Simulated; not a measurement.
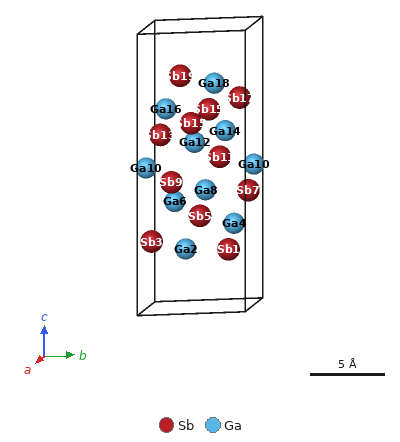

The starting structure (spheres-only view of the cell of the calculation, with the vacuum cut short, seen slightly off an axis; atoms are numbered from 1 in the order of the input). An atom can appear more than once, as a periodic image.

# Run report: Ga₉Sb₁₀, geometry relaxation (part 1 of 3)

- system: Ga₉Sb₁₀ (slab, 19 atoms in the cell)
- method: DFT PBEsol, scalar-relativistic, plane waves, PAW, no spin polarisation

The structure derives from an entry of the Crystallography Open Database. It belongs to a series of runs on one base structure; here: (2 1 0) slab, atoms relaxed. Figures and captions count atoms from 1; the log counts them from 0 in places.

Log
```
Engine: dft, aarch64-unknown-linux-gnu
Pseudopotentials: kind: paw
Pseudopotential: Sb, paw, valence charge 15, recommended cutoff 420 eV (normal), Sb.paw
Pseudopotential: Ga, paw, valence charge 13, recommended cutoff 420 eV (normal), Ga.paw
Functional definition: PBEsol
  exchange = pbesol_x
  correlation = pbesol_c
Crystal: 19 atoms, lattice volume = 1139.863 Å³
Basis set: ecut = 420 eV, 22355 PW (Γ), exchange–correlation on 90×108×384 points (8 copies of the dense FFT grid, shifted against one another)
Bands: 161, of which v1, the nominal top of the filled ones, is band 134 counted from 1 (133 counted from 0)
Symmetry: 1 space group operations
k-points: 16 of 30 (time reversal used)
Non-local potential: Sb, projectors of the file, l = 0: 2, l = 1: 2, l = 2: 2, l = 3: 2
Non-local potential: Ga, projectors of the file, l = 0: 2, l = 1: 2, l = 2: 3, l = 3: 1
PAW form: soft (Blöchl's): semilocal exchange-correlation on the pseudo side does not see the compensation charge
PAW frozen core: Sb, regenerated for the run's functional, and the local potential with it (the file was generated under x = pbe(κ = 0.804, μ = 0.2195149727645171), c = pbe(β = 0.06672455060314922))
PAW frozen core: Ga, regenerated for the run's functional, and the local potential with it (the file was generated under x = pbe(κ = 0.804, μ = 0.2195149727645171), c = pbe(β = 0.06672455060314922))
PAW one-centre angular grid: Sb, 590 points (default); XC on 64 Gauss nodes
PAW one-centre angular grid: Ga, 590 points (default); XC on 64 Gauss nodes
Initial density: superposition of atomic densities (neutral atoms: chi_scale 0, normalization atom), corrected by the library's trained network
Initial wavefunctions: pseudopotential atomic-orbital guess
Functional: x = pbesol(κ = 0.804, μ = 0.12345679012345678), c = pbesol(β = 0.046)
SCF iter   1: F=—  HF=-97766.340145 eV  |F-HF|=—  |Δ(HF+E_count)|=         —  Δρ=2.16e-3  dr2=1.73e-1  ethr=1.77e-3  p=0.000 e·Å  D=7.19e-14 V/Å  ΔV_dip=-0.00 eV  dr2_dipole=8.96e-5  V_vac-E_F(+/−)=4.87/4.87 eV  ⟨swp⟩=6.6  Hψ=9848  notcnv=0  defer=98
efield: sawtooth ramp at fractional position 0.9800 (placed from the atoms, in the widest stretch of the axis that holds none; the zero of the levels goes with the place), width 0.0400; the density the first Hamiltonian is built on has a dipole p = 0.000 e·Å; the dipole correction subtracts the counter field D = 7.19e-14 V/Å, which shifts the + side's vacuum level by -0.00 eV against the − side's; the planar-averaged density in the ramp window peaks in size at 1.8e-6 e/Å³
preconditioner: auto → LDOS  [metal: Δε(μ)=0.022 eV  Ē_g=13.138 eV  σ=0.100 eV  W_gap=0.12  n_scr=184 (ndim 8)  ℏωp=14.2 eV  f_vac=0.485  D(μ)=10.48/eV (n_scr^D=44)  β→1.0]
SCF iter   2: F=—  HF=-97766.307132 eV  |F-HF|=—  |Δ(HF+E_count)|=   3.30e-2  Δρ=9.07e-4  dr2=2.37e-2  ethr=6.48e-5  p=-0.000 e·Å  D=-2.99e-5 V/Å  ΔV_dip=0.00 eV  dr2_dipole=4.15e-6  V_vac-E_F(+/−)=4.79/4.78 eV  ⟨swp⟩=2.2  Hψ=4556  notcnv=0  defer=217
SCF iter   3: F=—  HF=-97766.306758 eV  |F-HF|=—  |Δ(HF+E_count)|=   3.74e-4  Δρ=7.06e-4  dr2=8.64e-3  ethr=8.88e-6  p=-0.000 e·Å  D=-4.29e-5 V/Å  ΔV_dip=0.00 eV  dr2_dipole=2.20e-7  V_vac-E_F(+/−)=4.78/4.77 eV  ⟨swp⟩=2.0  Hψ=4433  notcnv=0  defer=217
SCF iter   4: F=—  HF=-97766.304060 eV  |F-HF|=—  |Δ(HF+E_count)|=   2.70e-3  Δρ=2.68e-4  dr2=9.62e-4  ethr=3.23e-6  p=-0.000 e·Å  D=-5.42e-5 V/Å  ΔV_dip=0.00 eV  dr2_dipole=9.76e-8  V_vac-E_F(+/−)=4.77/4.77 eV  ⟨swp⟩=2.0  Hψ=4289  notcnv=0  defer=217
SCF iter   5: F=—  HF=-97766.303671 eV  |F-HF|=—  |Δ(HF+E_count)|=   3.89e-4  Δρ=7.29e-5  dr2=1.42e-4  ethr=3.60e-7  p=-0.000 e·Å  D=-5.71e-5 V/Å  ΔV_dip=0.00 eV  dr2_dipole=1.86e-8  V_vac-E_F(+/−)=4.77/4.76 eV  ⟨swp⟩=2.0  Hψ=3629  notcnv=0  defer=217
SCF iter   6: F=—  HF=-97766.303689 eV  |F-HF|=—  |Δ(HF+E_count)|=   1.89e-5  Δρ=3.11e-5  dr2=3.45e-5  ethr=5.33e-8  p=-0.000 e·Å  D=-5.91e-5 V/Å  ΔV_dip=0.00 eV  dr2_dipole=7.08e-9  V_vac-E_F(+/−)=4.77/4.77 eV  ⟨swp⟩=2.0  Hψ=3907  notcnv=0  defer=217
SCF iter   7: F=-97766.303692 eV  HF=-97766.303693 eV  |F-HF|=6.84e-7  |Δ(HF+E_count)|=   3.73e-6  Δρ=1.10e-5  dr2=2.59e-6  ethr=3.75e-9  p=-0.000 e·Å  D=-5.89e-5 V/Å  ΔV_dip=0.00 eV  dr2_dipole=1.05e-8  V_vac-E_F(+/−)=4.77/4.77 eV  ⟨swp⟩=21.3  Hψ=28031  notcnv=0
SCF 1 converged in 7 iterations: F = -97766.303692 eV  dr2 = 2.59e-6
  greatest PAW one-centre occupation: 0.996 electrons in one spin orbital (limit 2), on the Sb atom at site 18 (counted from 0), in its partial waves of l = 2
relax step   1: F+E_penalty+E_count = -97766.30369250 eV  Δ(F+E_penalty+E_count) = +0.000e0 eV  max|allowed force component| = 8.130e-1 eV/Å  Δτ_max = 0.0000 Å  (7 SCF iters, dr2 threshold 1.00e-5 eV, accepted)
Initial density: handed on by an earlier stage of this run
Initial wavefunctions: those handed on with the density
iter 1 solved again at ethr=3.68e-5 eV; its pass at ethr=3.10e-3 eV (dr2=9.83e-2 eV) is discarded
SCF iter   1: F=—  HF=-97767.098940 eV  |F-HF|=—  |Δ(HF+E_count)|=         —  Δρ=3.17e-3  dr2=9.68e-2  ethr=3.68e-5  p=-0.000 e·Å  D=-5.89e-5 V/Å  ΔV_dip=0.00 eV  dr2_dipole=3.81e-5  V_vac-E_F(+/−)=4.74/4.74 eV  ⟨swp⟩=2.0  Hψ=8032  notcnv=0  defer=288
efield: sawtooth ramp at fractional position 0.9800 (handed on by an earlier solve), width 0.0400; the density the first Hamiltonian is built on has a dipole p = -0.000 e·Å; the dipole correction subtracts the counter field D = -5.89e-5 V/Å, which shifts the + side's vacuum level by +0.00 eV against the − side's; the planar-averaged density in the ramp window peaks in size at 2.9e-6 e/Å³
preconditioner: auto → LDOS  [metal: Δε(μ)=0.017 eV  Ē_g=13.168 eV  σ=0.100 eV  W_gap=0.10  n_scr=184 (ndim 8)  ℏωp=14.2 eV  f_vac=0.485  D(μ)=10.04/eV (n_scr^D=44)  β→1.0]
SCF iter   2: F=—  HF=-97767.086721 eV  |F-HF|=—  |Δ(HF+E_count)|=   1.22e-2  Δρ=1.12e-3  dr2=1.95e-2  ethr=3.62e-5  p=0.000 e·Å  D=3.61e-5 V/Å  ΔV_dip=-0.00 eV  dr2_dipole=7.11e-6  V_vac-E_F(+/−)=4.69/4.69 eV  ⟨swp⟩=2.1  Hψ=3968  notcnv=0  defer=288
SCF iter   3: F=—  HF=-97767.083002 eV  |F-HF|=—  |Δ(HF+E_count)|=   3.72e-3  Δρ=4.21e-4  dr2=3.02e-3  ethr=7.31e-6  p=-0.000 e·Å  D=-1.93e-5 V/Å  ΔV_dip=0.00 eV  dr2_dipole=6.42e-8  V_vac-E_F(+/−)=4.71/4.71 eV  ⟨swp⟩=2.0  Hψ=4139  notcnv=0  defer=291
SCF iter   4: F=—  HF=-97767.082183 eV  |F-HF|=—  |Δ(HF+E_count)|=   8.20e-4  Δρ=8.62e-5  dr2=1.39e-4  ethr=1.13e-6  p=-0.000 e·Å  D=-1.33e-5 V/Å  ΔV_dip=0.00 eV  dr2_dipole=8.43e-8  V_vac-E_F(+/−)=4.70/4.70 eV  ⟨swp⟩=2.0  Hψ=3938  notcnv=0  defer=291
SCF iter   5: F=-97767.082172 eV  HF=-97767.082207 eV  |F-HF|=3.44e-5  |Δ(HF+E_count)|=   2.41e-5  Δρ=4.78e-5  dr2=3.56e-5  ethr=1.55e-8  p=-0.000 e·Å  D=-1.66e-5 V/Å  ΔV_dip=0.00 eV  dr2_dipole=2.24e-9  V_vac-E_F(+/−)=4.70/4.70 eV  ⟨swp⟩=19.2  Hψ=27353  notcnv=0
SCF 2 converged in 5 iterations: F = -97767.082172 eV  dr2 = 3.56e-5
[... from here on the iterations of each SCF are left out, up to the last one ...]
relax step   2: F+E_penalty+E_count = -97767.08217226 eV  Δ(F+E_penalty+E_count) = -7.785e-1 eV  max|allowed force component| = 6.995e-1 eV/Å  Δτ_max = 0.1949 Å  (5 SCF iters, dr2 threshold 4.13e-5 eV, accepted)
efield: sawtooth ramp at fractional position 0.9800 (handed on by an earlier solve), width 0.0400; the density the first Hamiltonian is built on has a dipole p = -0.000 e·Å; the dipole correction subtracts the counter field D = -1.67e-5 V/Å, which shifts the + side's vacuum level by +0.00 eV against the − side's; the planar-averaged density in the ramp window peaks in size at 1.4e-6 e/Å³
preconditioner: auto → LDOS  [metal: Δε(μ)=0.029 eV  Ē_g=13.162 eV  σ=0.100 eV  W_gap=0.16  n_scr=184 (ndim 8)  ℏωp=14.2 eV  f_vac=0.488  D(μ)=9.13/eV (n_scr^D=36)  β→1.0]
SCF 3 converged in 6 iterations: F = -97767.643703 eV  dr2 = 9.34e-6
relax step   3: F+E_penalty+E_count = -97767.64370295 eV  Δ(F+E_penalty+E_count) = -5.615e-1 eV  max|allowed force component| = 4.425e-1 eV/Å  Δτ_max = 0.1993 Å  (6 SCF iters, dr2 threshold 3.06e-5 eV, accepted)
efield: sawtooth ramp at fractional position 0.9800 (handed on by an earlier solve), width 0.0400; the density the first Hamiltonian is built on has a dipole p = 0.000 e·Å; the dipole correction subtracts the counter field D = 2.94e-5 V/Å, which shifts the + side's vacuum level by -0.00 eV against the − side's; the planar-averaged density in the ramp window peaks in size at 2.5e-6 e/Å³
preconditioner: auto → LDOS  [metal: Δε(μ)=0.023 eV  Ē_g=13.146 eV  σ=0.100 eV  W_gap=0.13  n_scr=184 (ndim 8)  ℏωp=14.2 eV  f_vac=0.491  D(μ)=7.75/eV (n_scr^D=18)  β→1.0]
SCF 4 converged in 5 iterations: F = -97768.020308 eV  dr2 = 6.34e-5
relax step   4: F+E_penalty+E_count = -97768.02030783 eV  Δ(F+E_penalty+E_count) = -3.766e-1 eV  max|allowed force component| = 2.931e-1 eV/Å  Δτ_max = 0.1954 Å  (5 SCF iters, dr2 threshold 7.83e-5 eV, accepted)
efield: sawtooth ramp at fractional position 0.9800 (handed on by an earlier solve), width 0.0400; the density the first Hamiltonian is built on has a dipole p = 0.001 e·Å; the dipole correction subtracts the counter field D = 9.85e-5 V/Å, which shifts the + side's vacuum level by -0.00 eV against the − side's; the planar-averaged density in the ramp window peaks in size at 2.1e-6 e/Å³
preconditioner: auto → LDOS  [metal: Δε(μ)=0.043 eV  Ē_g=13.133 eV  σ=0.100 eV  W_gap=0.23  n_scr=184 (ndim 8)  ℏωp=14.2 eV  f_vac=0.494  D(μ)=6.62/eV (n_scr^D=14)  β→1.0]
SCF 5 converged in 5 iterations: F = -97768.194341 eV  dr2 = 1.77e-5
relax step   5: F+E_penalty+E_count = -97768.19434055 eV  Δ(F+E_penalty+E_count) = -1.740e-1 eV  max|allowed force component| = 1.326e-1 eV/Å  Δτ_max = 0.1941 Å  (5 SCF iters, dr2 threshold 3.44e-5 eV, accepted)
efield: sawtooth ramp at fractional position 0.9800 (handed on by an earlier solve), width 0.0400; the density the first Hamiltonian is built on has a dipole p = 0.001 e·Å; the dipole correction subtracts the counter field D = 1.37e-4 V/Å, which shifts the + side's vacuum level by -0.00 eV against the − side's; the planar-averaged density in the ramp window peaks in size at 1.2e-6 e/Å³
preconditioner: auto → LDOS  [metal: Δε(μ)=0.015 eV  Ē_g=13.138 eV  σ=0.100 eV  W_gap=0.08  n_scr=184 (ndim 8)  ℏωp=14.2 eV  f_vac=0.497  D(μ)=5.61/eV (n_scr^D=10)  β→1.0]
SCF 6 converged in 7 iterations: F = -97768.248438 eV  dr2 = 1.52e-6
relax step   6: F+E_penalty+E_count = -97768.24843821 eV  Δ(F+E_penalty+E_count) = -5.410e-2 eV  max|allowed force component| = 6.946e-2 eV/Å  Δτ_max = 0.1926 Å  (7 SCF iters, dr2 threshold 3.60e-6 eV, accepted)
efield: sawtooth ramp at fractional position 0.9800 (handed on by an earlier solve), width 0.0400; the density the first Hamiltonian is built on has a dipole p = 0.002 e·Å; the dipole correction subtracts the counter field D = 2.51e-4 V/Å, which shifts the + side's vacuum level by -0.01 eV against the − side's; the planar-averaged density in the ramp window peaks in size at 2.5e-6 e/Å³
preconditioner: auto → LDOS  [metal: Δε(μ)=0.017 eV  Ē_g=13.133 eV  σ=0.100 eV  W_gap=0.10  n_scr=184 (ndim 8)  ℏωp=14.2 eV  f_vac=0.496  D(μ)=5.72/eV (n_scr^D=14)  β→1.0]
SCF 7 converged in 7 iterations: F = -97768.259047 eV  dr2 = 2.95e-7
relax step   7: F+E_penalty+E_count = -97768.25904715 eV  Δ(F+E_penalty+E_count) = -1.061e-2 eV  max|allowed force component| = 3.231e-2 eV/Å  Δτ_max = 0.0705 Å  (7 SCF iters, dr2 threshold 9.87e-7 eV, accepted)
efield: sawtooth ramp at fractional position 0.9800 (handed on by an earlier solve), width 0.0400; the density the first Hamiltonian is built on has a dipole p = 0.001 e·Å; the dipole correction subtracts the counter field D = 1.94e-4 V/Å, which shifts the + side's vacuum level by -0.01 eV against the − side's; the planar-averaged density in the ramp window peaks in size at 3.5e-6 e/Å³
preconditioner: auto → LDOS  [metal: Δε(μ)=0.013 eV  Ē_g=13.133 eV  σ=0.100 eV  W_gap=0.07  n_scr=184 (ndim 8)  ℏωp=14.2 eV  f_vac=0.496  D(μ)=5.72/eV (n_scr^D=14)  β→1.0]
SCF 8 converged in 7 iterations: F = -97768.260498 eV  dr2 = 2.42e-8
relax step   8: F+E_penalty+E_count = -97768.26049774 eV  Δ(F+E_penalty+E_count) = -1.451e-3 eV  max|allowed force component| = 2.879e-2 eV/Å  Δτ_max = 0.0290 Å  (7 SCF iters, accepted)
SCF iter   1: F=—  HF=-97768.260742 eV  |F-HF|=—  |Δ(HF+E_count)|=         —  Δρ=2.11e-4  dr2=2.81e-4  ethr=1.02e-6  p=0.001 e·Å  D=2.06e-4 V/Å  ΔV_dip=-0.01 eV  dr2_dipole=5.25e-6  V_vac-E_F(+/−)=4.53/4.54 eV  ⟨swp⟩=3.0  Hψ=5740  notcnv=0  defer=302
efield: sawtooth ramp at fractional position 0.9800 (handed on by an earlier solve), width 0.0400; the density the first Hamiltonian is built on has a dipole p = 0.001 e·Å; the dipole correction subtracts the counter field D = 2.06e-4 V/Å, which shifts the + side's vacuum level by -0.01 eV against the − side's; the planar-averaged density in the ramp window peaks in size at 3.7e-6 e/Å³
preconditioner: auto → LDOS  [metal: Δε(μ)=0.012 eV  Ē_g=13.129 eV  σ=0.100 eV  W_gap=0.07  n_scr=184 (ndim 8)  ℏωp=14.2 eV  f_vac=0.496  D(μ)=5.72/eV (n_scr^D=14)  β→1.0]
SCF iter   2: F=—  HF=-97768.260704 eV  |F-HF|=—  |Δ(HF+E_count)|=   3.74e-5  Δρ=4.98e-5  dr2=5.14e-5  ethr=1.05e-7  p=0.001 e·Å  D=2.22e-4 V/Å  ΔV_dip=-0.01 eV  dr2_dipole=1.48e-7  V_vac-E_F(+/−)=4.53/4.54 eV  ⟨swp⟩=2.0  Hψ=5116  notcnv=0  defer=302
SCF iter   3: F=—  HF=-97768.260873 eV  |F-HF|=—  |Δ(HF+E_count)|=   1.69e-4  Δρ=2.94e-5  dr2=1.73e-5  ethr=1.93e-8  p=0.001 e·Å  D=2.18e-4 V/Å  ΔV_dip=-0.01 eV  dr2_dipole=9.65e-8  V_vac-E_F(+/−)=4.53/4.54 eV  ⟨swp⟩=2.0  Hψ=4418  notcnv=0  defer=302
SCF iter   4: F=—  HF=-97768.260869 eV  |F-HF|=—  |Δ(HF+E_count)|=   4.52e-6  Δρ=9.07e-6  dr2=1.69e-6  ethr=6.47e-9  p=0.001 e·Å  D=2.20e-4 V/Å  ΔV_dip=-0.01 eV  dr2_dipole=2.03e-8  V_vac-E_F(+/−)=4.53/4.54 eV  ⟨swp⟩=2.0  Hψ=4414  notcnv=0  defer=302
SCF iter   5: F=—  HF=-97768.260869 eV  |F-HF|=—  |Δ(HF+E_count)|=   7.02e-8  Δρ=4.90e-6  dr2=4.32e-7  ethr=6.33e-10  p=0.001 e·Å  D=2.21e-4 V/Å  ΔV_dip=-0.01 eV  dr2_dipole=6.27e-9  V_vac-E_F(+/−)=4.53/4.54 eV  ⟨swp⟩=2.0  Hψ=4418  notcnv=0  defer=302
SCF iter   6: F=-97768.260869 eV  HF=-97768.260869 eV  |F-HF|=1.13e-8  |Δ(HF+E_count)|=   2.98e-8  Δρ=1.42e-6  dr2=5.37e-8  ethr=3.75e-11  p=0.001 e·Å  D=2.20e-4 V/Å  ΔV_dip=-0.01 eV  dr2_dipole=7.29e-10  V_vac-E_F(+/−)=4.53/4.54 eV  ⟨swp⟩=15.0  Hψ=21055  notcnv=0
SCF 9 converged in 6 iterations: F = -97768.260869 eV  dr2 = 5.37e-8
relax step   9: F+E_penalty+E_count = -97768.26086862 eV  Δ(F+E_penalty+E_count) = -3.709e-4 eV  max|allowed force component| = 8.402e-3 eV/Å  Δτ_max = 0.0104 Å  (6 SCF iters, accepted)
```

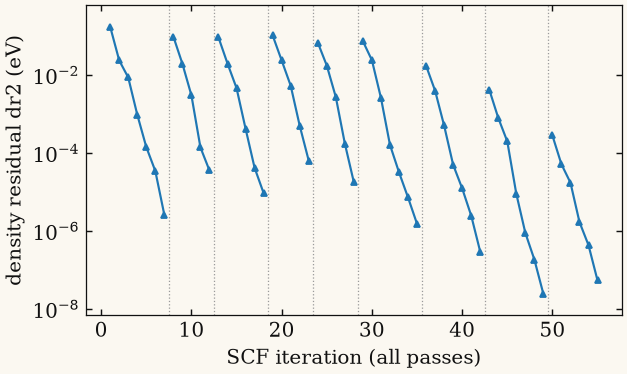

Convergence of the self-consistent field: density residual dr2 against the SCF iteration. The dotted lines part the SCF passes of the relaxation: geometry steps, rejected trials and re-solves on a re-selected basis. The 9 passes take 5 to 7 iterations each, 55 in all.

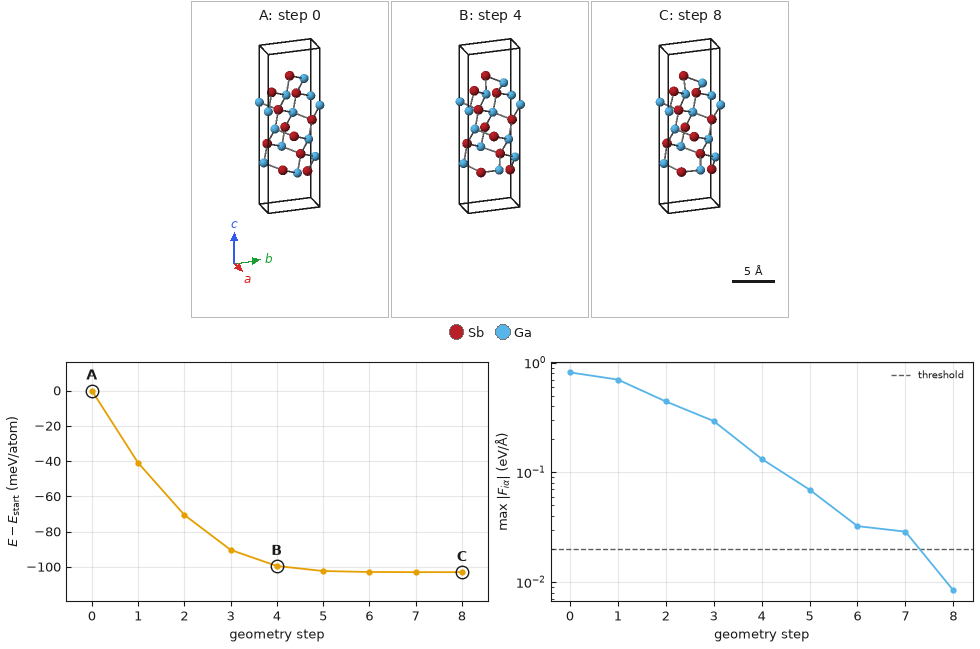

Frames of the relaxation (ball-and-stick view of the cell of the calculation, with the vacuum cut short (origin shifted), seen slightly off an axis) above the curves, on which the letters mark them (the first geometry is step 0 here and step 1 in the log).

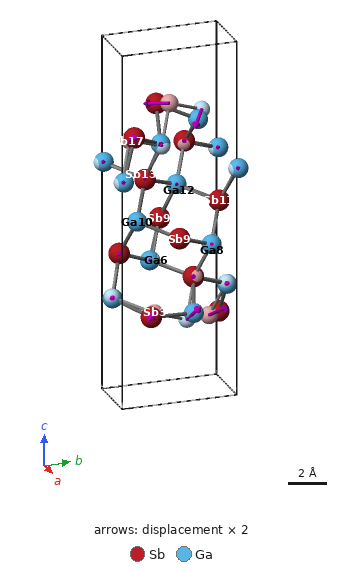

Start (faint) and end (solid) with the displacements as pink arrows, magnified 2 times (ball-and-stick view of the cell of the calculation, with the vacuum cut short (origin shifted), seen slightly off an axis). The largest moves, 0.84 Å, are those of Sb1 and Sb19. Largest moves by element: Sb 0.84 Å, Ga 0.75 Å. The lattice vectors keep their values. Distances before and after: Sb17–Sb19 4.321 → 3.141 Å, Ga2–Sb3 2.646 → 2.852 Å, Ga4–Sb5 2.646 → 2.730 Å, Ga16–Sb17 2.646 → 2.707 Å. New bonds form: Sb17–Sb19 (4.32 → 3.14 Å), Sb1–Sb3 (4.32 → 3.14 Å). Among the angles that change: Sb17–Ga18–Sb19 109.5° → 138.4°, Ga16–Sb19–Ga18 109.5° → 83.8°, Ga14–Sb17–Ga18 109.5° → 87.9°. The energy falls by 103 meV per atom in 8 geometry steps. The largest force component goes from 0.81 to 0.0084 eV/Å. (Atoms are counted from 1 in the order of the input.)

The PBEsol relaxation behind this (19 atoms in its input) took 19 min of wall time on 4 threads of Arm Neoverse V2, with a peak memory of 4.6 GiB. Launch command: `dft run input.yaml --threads 4 --pin off --max-ram 10240MiB --backend cpu --events-out ev --progress --plain --runs-dir out`. The host was shared, and the program was a development build.
